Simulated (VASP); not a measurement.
# Interstitial N in a supercell of PtSe2 (Sudovikovite), part 2 of 5

How easily does interstitial N form in PtSe2 (Sudovikovite)? The host is relaxed first, then a supercell is run with and without the defect. The start is a cell from a database of measured crystal structures.

VASP 6.6.1, plane waves and PAW; the level of theory is named at each step.

So far. Step 2 (The host at zero pressure): The run ended after 15 ionic steps, 0.036 eV below its first step, once forces and stress met EDIFFG = -0.02. Step 2 (The host at zero pressure): An edge changed by 5 % against the database cell. In a metal the coarse mesh may share the blame.

The database entry behind the starting cell has ideal inner coordinates that were not refined, so it need not match the best structure at ambient conditions.

## 3. The supercell without the defect

Level of this step: LDA; plane waves and PAW (Pt, Se) (VASP).

System of this step: PtSe2 (Sudovikovite). The structure is trigonal, space group P-3m1 (No. 164). The conventional cell has a = 3.739 Å, b = 3.739 Å, c = 4.800 Å, α = 90.00°, β = 90.00°, γ = 120.00°. Nearest to Pt lie 6 Se at 2.50 Å. Nearest to Se lie 3 Pt at 2.50 Å. Farther neighbours and most contacts between anions are not listed.

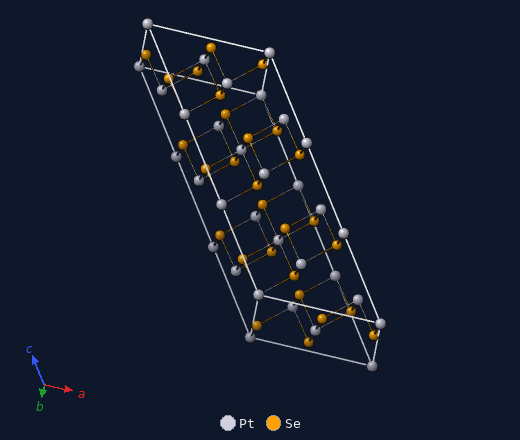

The cell of this step (platinum light grey, selenium orange). Bonds to atoms that aren't drawn are left out. Some periodic images of atoms are drawn too.

The same cell, mesh and cutoff without the defect give the energy to subtract and, in a gapped host, the band edges to count from, so that most errors cancel.

Contents of INCAR:

```
SYSTEM = PtSe2
PREC = Normal
ENCUT = 400
EDIFF = 1E-05
NELM = 120
ISMEAR = 1
SIGMA = 0.2
LREAL = Auto
ALGO = Fast
GGA = CA
NBANDS = 160
LASPH = .TRUE.
LORBIT = 11
LWAVE = .FALSE.
LCHARG = .FALSE.
KPAR = 4
```

Contents of POSCAR:

```
PtSe2
1.0
   -5.6089162308      3.2383092957      4.7995341556
    5.6089162308     -3.2383092957      4.7995341556
    5.6089162308      9.7149278871    -14.3986024668
Pt Se
12 24
Direct
    0.0000000000      0.0000000000      0.0000000000
    0.5000000000      0.5000000000      0.0000000000
    0.5000000000      0.0000000000      0.1666666667
    0.0000000000      0.5000000000      0.1666666667
    0.0000000000      0.0000000000      0.3333333333
    0.5000000000      0.5000000000      0.3333333333
    0.5000000000      0.0000000000      0.5000000000
    0.0000000000      0.5000000000      0.5000000000
    0.0000000000      0.0000000000      0.6666666667
    0.5000000000      0.5000000000      0.6666666667
    0.5000000000      0.0000000000      0.8333333333
    0.0000000000      0.5000000000      0.8333333333
    0.5347341481      0.7014008147      0.1666666667
    0.0347341481      0.2014008148      0.1666666667
    0.0347341481      0.7014008148      0.3333333333
    0.5347341481      0.2014008148      0.3333333333
    0.5347341480      0.7014008147      0.5000000000
    0.0347341481      0.2014008148      0.5000000000
    0.0347341481      0.7014008148      0.6666666667
    0.5347341481      0.2014008148      0.6666666667
    0.5347341480      0.7014008147      0.8333333333
    0.0347341481      0.2014008148      0.8333333333
    0.0347341481      0.7014008148      0.0000000000
    0.5347341481      0.2014008147      0.0000000000
    0.4652658520      0.2985991853      0.1666666667
    0.9652658520      0.7985991853      0.1666666667
    0.9652658520      0.2985991853      0.3333333333
    0.4652658520      0.7985991853      0.3333333333
    0.4652658520      0.2985991853      0.5000000000
    0.9652658520      0.7985991852      0.5000000000
    0.9652658520      0.2985991853      0.6666666667
    0.4652658520      0.7985991853      0.6666666667
    0.4652658519      0.2985991853      0.8333333333
    0.9652658520      0.7985991852      0.8333333333
    0.9652658519      0.2985991852      0.0000000000
    0.4652658519      0.7985991852      0.0000000000
```

Contents of KPOINTS:

```
Automatic mesh
0
Gamma
4 4 4
0 0 0
```

The projector-augmented-wave data sets are Pt and Se (LDA family, release 64).

Started as:

```console
$ mpirun -np 4 vasp_std
```

What it wrote:

```text
[banner, memory and clock lines left out]
running    4 mpi-ranks, on    1 nodes
 distrk:  each k-point on    1 cores,    4 groups
 distr:  one band on    1 cores,    1 groups

 POSCAR found type information on POSCAR PtSe
 POSCAR found :  2 types and      36 ions
 LDA part: xc-table for (Slater(with rela. corr.)+CA(PZ))
 , standard interpolation
 POSCAR, INCAR and KPOINTS ok, starting setup
 FFT: planning ... GRIDC
 FFT: planning ... GRID_SOFT
 FFT: planning ... GRID
 WAVECAR not read
 entering main loop
       N       E                     dE             d eps       ncg     rms          rms(c)
DAV:   1     0.136916158199E+04    0.13692E+04   -0.10366E+05  7680   0.121E+03
DAV:   2    -0.100229897408E+03   -0.14694E+04   -0.14116E+04  8984   0.254E+02
DAV:   3    -0.211698573710E+03   -0.11147E+03   -0.10707E+03  8816   0.660E+01
DAV:   4    -0.214619841507E+03   -0.29213E+01   -0.28924E+01  8648   0.111E+01
DAV:   5    -0.214712335995E+03   -0.92494E-01   -0.92416E-01  9232   0.167E+00    0.451E+01
RMM:   6    -0.207647661221E+03    0.70647E+01   -0.51624E+01  7681   0.147E+01    0.267E+01
RMM:   7    -0.205516372608E+03    0.21313E+01   -0.79027E+00  7719   0.656E+00    0.122E+01
RMM:   8    -0.205076578483E+03    0.43979E+00   -0.77478E-01  8006   0.213E+00    0.171E+00
RMM:   9    -0.205057831445E+03    0.18747E-01   -0.26752E-01  8349   0.957E-01    0.560E-01
RMM:  10    -0.205059609661E+03   -0.17782E-02   -0.40466E-02  8402   0.453E-01    0.282E-01
RMM:  11    -0.205060592057E+03   -0.98240E-03   -0.18462E-02  8559   0.216E-01    0.195E-01
RMM:  12    -0.205060232446E+03    0.35961E-03   -0.35962E-03  8356   0.123E-01    0.516E-02
RMM:  13    -0.205060333694E+03   -0.10125E-03   -0.11000E-03  9289   0.432E-02    0.184E-02
RMM:  14    -0.205060340343E+03   -0.66483E-05   -0.10254E-04  7823   0.204E-02    0.124E-02
RMM:  15    -0.205060341256E+03   -0.91325E-06   -0.43129E-05  6292   0.109E-02
   1 F= -.20506034E+03 E0= -.20505943E+03  d E =-.274058E-02
```

It took 4.5 min on 4 MPI ranks of Intel Xeon 6975P-C (Granite Rapids), shared host; peak memory 4.1 GiB.

Parts of OUTCAR (step 3):

```text
  LATTYP: Found a face centered orthorhombic cell.
 ALAT       =     9.5990683112
 B/A-ratio  =     1.3494265030
 C/A-ratio  =     2.3372752642

 Subroutine GETGRP returns: Found  4 space group operations
 (whereof  4 operations were pure point group operations)

The static configuration has the point symmetry C_2h.

 Found     24 irreducible k-points:

   k-points           NKPTS =     24   k-points in BZ     NKDIM =     24   number of bands    NBANDS=    160

   dimension x,y,z NGX =    40 NGY =   40 NGZ =   90
   dimension x,y,z NGXF=    80 NGYF=   80 NGZF=  180

   ENCUT  =  400.0 eV  29.40 Ry    5.42 a.u.  13.15 13.15 29.77*2*pi/ulx,y,z

   NELECT =     264.0000    total number of electrons

 E-fermi :   6.9949

 k-point     1 :       0.0000    0.0000    0.0000
  band No.  band energies     occupation
    ...
    131       6.6715      2.04460
    132       6.9681      1.22431
    133       6.9681      1.22431
    134       6.9693      1.21449
    135       6.9693      1.21449
    136       7.1029      0.21727
    137       7.1029      0.21727
    138       7.1029      0.21724
    139       7.1029      0.21724
    140       7.5192     -0.00132
    ...

 k-point     2 :       0.2500    0.0000   -0.0000
  band No.  band energies     occupation
    ...
    130       6.3662      2.00008
    131       6.9479      1.38540
    132       6.9893      1.04726
    133       6.9899      1.04222
    134       7.0020      0.93923
    135       7.1616      0.00362
    136       7.1626      0.00145
    137       7.1777     -0.02751
    138       7.3390     -0.03531
    139       7.5653     -0.00042
    ...

  Total        0.1613592      0.2463909     -1.8369959      0.0736396      0.0770367     -0.1334308
  in kB        0.3706961      0.5660423     -4.2201940      0.1691748      0.1769790     -0.3065352
  external PRESSURE =      -1.0944852 kB  Pullay stress =       0.0000000 kB

  energy-cutoff  :      400.00
  volume of cell :      697.41
      direct lattice vectors                 reciprocal lattice vectors
    -5.608916231  3.238309296  4.799534156     0.000000000  0.154401558  0.104176777
     5.608916231 -3.238309296  4.799534156     0.133715671  0.077200779  0.104176777
     5.608916231  9.714927887-14.398602467     0.044571890  0.077200779  0.000000000

 POSITION                                       TOTAL-FORCE (eV/Angst)
 -----------------------------------------------------------------------------------
      0.00000      0.00000      0.00000         0.000000     -0.000000     -0.000000
      0.00000      0.00000      4.79953         0.000000     -0.000000     -0.000000
     -1.86964      3.23831     -0.00000         0.000000     -0.000000     -0.000000
      3.73928      0.00000     -0.00000         0.000000     -0.000000     -0.000000
      1.86964      3.23831     -4.79953         0.000000     -0.000000     -0.000000
      1.86964      3.23831      0.00000         0.000000     -0.000000     -0.000000
      0.00000      6.47662     -4.79953         0.000000     -0.000000     -0.000000
      5.60892      3.23831     -4.79953         0.000000     -0.000000     -0.000000
      3.73928      6.47662     -9.59907         0.000000     -0.000000     -0.000000
      3.73928      6.47662     -4.79953         0.000000     -0.000000     -0.000000
      1.86964      9.71493     -9.59907         0.000000     -0.000000     -0.000000
      7.47855      6.47662     -9.59907         0.000000     -0.000000     -0.000000
      1.86964      1.07944      3.53310         0.013936     -0.008046     -0.000443
      1.86964      1.07944     -1.26643         0.013936     -0.008046     -0.000443
      5.60892      1.07944     -1.26643         0.013936     -0.008046     -0.000443
     -0.00000      4.31775     -1.26643         0.013936     -0.008046     -0.000443
      3.73928      4.31775     -1.26643         0.013936     -0.008046     -0.000443
      3.73928      4.31775     -6.06596         0.013936     -0.008046     -0.000443
      7.47855      4.31775     -6.06596         0.013936     -0.008046     -0.000443
      1.86964      7.55606     -6.06596         0.013936     -0.008046     -0.000443
      5.60892      7.55606     -6.06596         0.013936     -0.008046     -0.000443
      5.60892      7.55606    -10.86550         0.013936     -0.008046     -0.000443
      3.73928     -2.15887      3.53310         0.013936     -0.008046     -0.000443
     -1.86964      1.07944      3.53310         0.013936     -0.008046     -0.000443
     -0.00000      2.15887      1.26643        -0.013936      0.008046      0.000443
      0.00000      2.15887      6.06596        -0.013936      0.008046      0.000443
     -1.86964      5.39718      1.26643        -0.013936      0.008046      0.000443
      3.73928      2.15887      1.26643        -0.013936      0.008046      0.000443
      1.86964      5.39718     -3.53310        -0.013936      0.008046      0.000443
      1.86964      5.39718      1.26643        -0.013936      0.008046      0.000443
      0.00000      8.63549     -3.53310        -0.013936      0.008046      0.000443
      5.60892      5.39718     -3.53310        -0.013936      0.008046      0.000443
      3.73928      8.63549     -8.33264        -0.013936      0.008046      0.000443
      3.73928      8.63549     -3.53310        -0.013936      0.008046      0.000443
     -3.73928      2.15887      6.06596        -0.013936      0.008046      0.000443
      1.86964     -1.07944      6.06596        -0.013936      0.008046      0.000443
 -----------------------------------------------------------------------------------
    total drift:                                0.000001     -0.000000     -0.000002

  FREE ENERGIE OF THE ION-ELECTRON SYSTEM (eV)
  ---------------------------------------------------
  free  energy   TOTEN  =      -205.0603412560 eV

  energy  without entropy=     -205.0576006726  energy(sigma->0) =     -205.05942773

 total charge
# of ion       s       p       d       tot
------------------------------------------
    1        0.688   0.701   8.062   9.450
    2        0.688   0.701   8.062   9.450
    3        0.688   0.701   8.062   9.450
    4        0.688   0.701   8.062   9.450
    5        0.688   0.701   8.062   9.450
    6        0.688   0.701   8.062   9.450
    7        0.688   0.701   8.062   9.450
    8        0.688   0.701   8.062   9.450
    9        0.688   0.701   8.062   9.450
   10        0.688   0.701   8.062   9.450
   11        0.688   0.701   8.062   9.450
   12        0.688   0.701   8.062   9.450
   13        1.492   2.226   0.075   3.792
   14        1.492   2.226   0.075   3.792
   15        1.492   2.226   0.075   3.792
   16        1.492   2.226   0.075   3.792
   17        1.492   2.226   0.075   3.792
   18        1.492   2.226   0.075   3.792
   19        1.492   2.226   0.075   3.792
   20        1.492   2.226   0.075   3.792
   21        1.492   2.226   0.075   3.792
   22        1.492   2.226   0.075   3.792
   23        1.492   2.226   0.075   3.792
   24        1.492   2.226   0.075   3.792
   25        1.492   2.226   0.075   3.792
   26        1.492   2.226   0.075   3.792
   27        1.492   2.226   0.075   3.792
   28        1.492   2.226   0.075   3.792
   29        1.492   2.226   0.075   3.792
   30        1.492   2.226   0.075   3.792
   31        1.492   2.226   0.075   3.792
   32        1.492   2.226   0.075   3.792
   33        1.492   2.226   0.075   3.792
   34        1.492   2.226   0.075   3.792
   35        1.492   2.226   0.075   3.792
   36        1.492   2.226   0.075   3.792
--------------------------------------------------
tot         44.051  61.829  98.540 204.420

[... 7 further parts left out ...]
```

Numbers from this step:

```yaml
electronic_cycles: 15
electrons: 264
free_energy_toten: -205.0603 eV
energy_at_zero_smearing: -205.0594 eV
fermi_energy: 6.995 eV
```

The host is treated as a metal, as its relaxation found a gap under 0.3 eV or none, and only the neutral defect is run.

(Part 2 of 5 ends here.)

[Lines on the potential files, build, host, timing and source positions are cut from VASP's logs without a mark.]

[Logs are printed without paths, hosts, clocks, repeated set-up lines and the standing remarks that a program may print on its own settings, such as how far it seeks lower states.]

[Hosts, paths, dates, database ids (printed as entryN), source tags and the programs' standing remarks are cut or masked in the printed files.]

[Runs that stopped without an error message from VASP are left out.]

[In band tables of VASP the shares of atoms and orbitals are scaled to a sum of 1 inside the atoms' spheres.]
